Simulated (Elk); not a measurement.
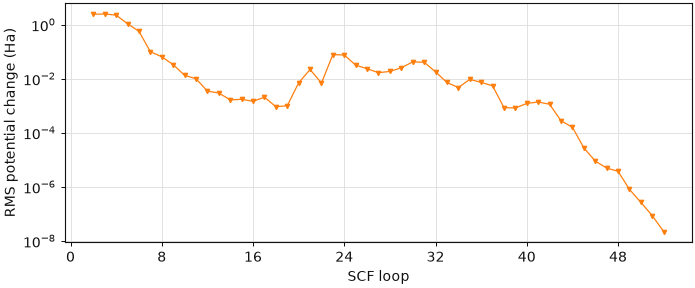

The plot shows the SCF loops of a calculation: RMS potential change. The target for the potential change is 10⁻⁶ Ha, and the program also tests an averaged energy change.

- system: NdSb (P4/mmm, 2 atoms in the cell)
- method: Elk 11.2.3, patched build, DFT, PBE, all-electron APW+lo, Dirac cores, scalar-relativistic bands; R·Gmax 8, smearing of 0.027 eV, 8×8×10 k-mesh, collinear spins
Setting under test: gmaxvr = 8.

Q: Did the calculation converge?

A: It converged, after 52 loops. The potential change falls unevenly and jumps up by a factor of two or more 4 times on the way down. One closing loop follows, which isn't drawn. The state reached needn't be the lowest one.

The Elk run behind this (2 atoms in its input) took 12 min on one thread (processor not recorded).
